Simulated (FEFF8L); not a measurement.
# Fine structure above the Cu K edge of Cu₃SbSe₄

Cu₃SbSe₄ in the tetragonal space group I4̄2m, a = 5.661 Å and c = 11.280 Å. The EXAFS of one Cu site was computed with FEFF from the structure: scattering paths within 5 Å, amplitude factor 0.9. Left: the oscillations, weighted by k². Right: the size of their Fourier transform over k from 3 to 14.5 1/Å. Ticks at the foot mark the neighbours' distances.

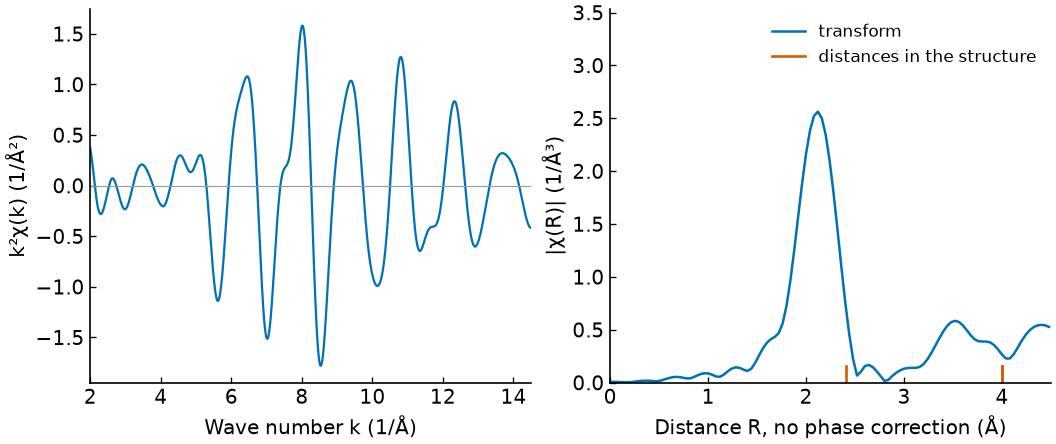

The transform's highest peak stands at 2.12 Å, 0.29 Å short of the nearest shell (four Se at 2.41 Å): without a phase correction peaks appear at too small a distance. Farther out follow four Sb at 4.00 Å and eight Cu at 4.00 Å. The crystal has two inequivalent Cu sites, over which a measurement averages. The damping is that of 77 K in a Debye model with an assumed Debye temperature of 220 K. As all pairs share one Debye temperature, stiff bonds come out too soft and soft ones too stiff.

Measured cost: 8.1 s on 1 thread of Arm Neoverse V2, shared host (FEFF8L, EXAFS paths, Cu3SbSe4, core hole full).
